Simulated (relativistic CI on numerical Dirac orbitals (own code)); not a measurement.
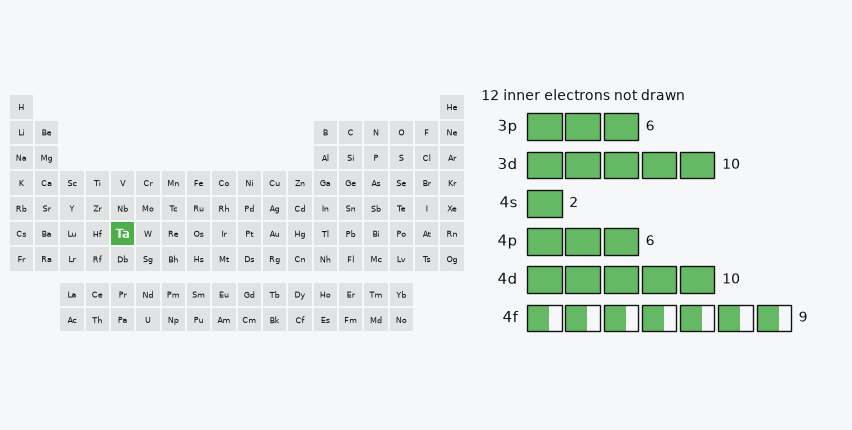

Figure 1. Left, the place of tantalum in the periodic table; right, the outer shells of the leading configuration of the lowest level: a box for each of the 2l + 1 orbitals, shaded by the share of the shell that is filled, with the electron count at the right.

**Ta¹⁸⁺: relativistic CI calculation**

- system: Ta¹⁸⁺.
- method: Dirac-Coulomb-Breit CI, KLI orbitals optimised for each configuration, model QED (radiative potential, 1s self-energy scaled to tabulated hydrogen-like ionisation energies) (relativistic CI on numerical Dirac orbitals, in-house)

Input:
```
atom Ta  Z=73  charge=18  electrons=55
nucleus A=181  rms_radius_fm=5.3507
hamiltonian dirac-coulomb  breit=on  qed=on  c_scale=1
orbitals kli  potential=per-configuration
slater_scale 1
correlation none
mixing on
configurations
  [Kr] 4d10 4f9
end
```

The program writes its results to a structured record and prints no log; tables and figures of this report are taken from that record.

The lowest 30 levels:

```csv
Configuration,Level,E (cm⁻¹),LS purity (%),Landé g,Lifetime (s; – stable or not computed)
4f⁹,⁶H°₁₅/₂,0,87,1.313,–
4f⁹,⁶H°₁₃/₂,"10,900",93,1.268,1.6×10⁻²
4f⁹,⁶H°₁₁/₂,"16,340",65,1.251,1.0×10⁻¹
4f⁹,⁶F°₁₁/₂,"20,020",71,1.382,6.0×10⁻²
4f⁹,"J = 9/2 (odd, mixed)","20,300",42,1.287,1.9×10⁰
4f⁹,⁶H°₉/₂,"22,590",59,1.183,4.8×10⁻²
4f⁹,⁶H°₇/₂,"25,900",80,0.867,8.8×10⁻²
4f⁹,⁶F°₇/₂,"28,040",80,1.346,5.1×10⁻²
4f⁹,⁶H°₅/₂,"28,940",83,0.342,3.6×10⁻¹
4f⁹,⁶F°₅/₂,"32,220",85,1.294,1.3×10⁻¹
4f⁹,⁶F°₃/₂,"33,020",72,1.088,1.1×10¹
4f⁹,⁶F°₁/₂,"35,260",79,-0.509,6.2×10⁻¹
4f⁹,"J = 15/2 (odd, mixed)","39,480",33,1.103,3.8×10⁻³
4f⁹,"J = 9/2 (odd, mixed)","43,850",44,1.285,3.1×10⁻³
4f⁹,⁴M°₂₁/₂,"46,590",88,1.128,–
4f⁹,⁴G°₁₁/₂,"47,700",77,1.247,2.3×10⁻³
4f⁹,[(4f₅/₂)⁵ (4f₇/₂)⁴] J = 17/2,"47,700",46,1.100,5.8×10⁻²
4f⁹,[(4f₅/₂)⁵ (4f₇/₂)⁴] J = 19/2,"49,420",46,1.102,2.1×10⁰
4f⁹,[(4f₅/₂)⁵ (4f₇/₂)⁴] J = 13/2,"51,500",54,1.058,3.7×10⁻³
4f⁹,"J = 3/2 (odd, mixed)","54,490",28,1.380,4.9×10⁻³
4f⁹,"J = 7/2 (odd, mixed)","54,830",41,1.220,4.7×10⁻³
4f⁹,[(4f₅/₂)⁴ (4f₇/₂)⁵] J = 15/2,"57,250",45,0.967,4.4×10⁻³
4f⁹,⁴I°₁₁/₂,"57,370",63,0.965,6.1×10⁻³
4f⁹,"J = 5/2 (odd, mixed)","59,180",38,1.460,1.2×10⁻²
4f⁹,[(4f₅/₂)⁴ (4f₇/₂)⁵] J = 17/2,"61,400",60,1.045,1.4×10⁻²
4f⁹,⁴I°₉/₂,"61,690",68,0.815,8.0×10⁻³
4f⁹,"J = 15/2 (odd, mixed)","62,600",52,1.059,1.2×10⁻²
4f⁹,[(4f₅/₂)⁴ (4f₇/₂)⁵] J = 19/2,"63,380",50,1.102,1.0×10⁻²
4f⁹,"J = 9/2 (odd, mixed)","63,570",29,1.070,4.5×10⁻³
4f⁹,[(4f₅/₂)⁴ (4f₇/₂)⁵] J = 5/2,"64,680",45,1.291,3.5×10⁻³
```

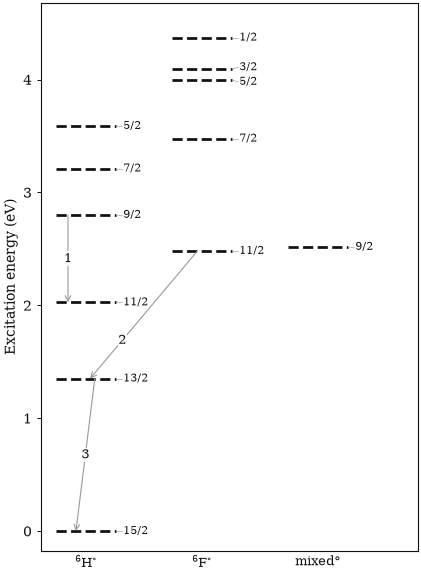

Figure 2. Levels of Ta XIX (Ta¹⁸⁺) with 3 numbered transitions. Rates are at computed energies.

```
No.        Upper        Lower  Type  λ (vacuum)  A (s⁻¹)
  1   4f⁹ ⁶H°₉/₂  4f⁹ ⁶H°₁₁/₂    M1     1601 nm       21
  2  4f⁹ ⁶F°₁₁/₂  4f⁹ ⁶H°₁₃/₂    M1     1097 nm       16
  3  4f⁹ ⁶H°₁₃/₂  4f⁹ ⁶H°₁₅/₂    M1    917.7 nm       63
```

Line 3 has the largest rate; it falls in the infrared region.

Results in brief:

- outcome: converged
- lowest level: 4f⁹ ⁶H°₁₅/₂
- first excited level: 4f⁹ ⁶H°₁₃/₂, 10,897 cm⁻¹
- levels computed: 198
- SCF iterations: 10
- hardware: 1 CPU thread, shared host

Remarks:

Caveats: only a limited list of configurations is included, so lower levels can be missing; one configuration only, so levels of others that fall in the range are missing.

Time and hardware: the run behind this took 0.28 s (wall time) on one thread (processor not recorded).
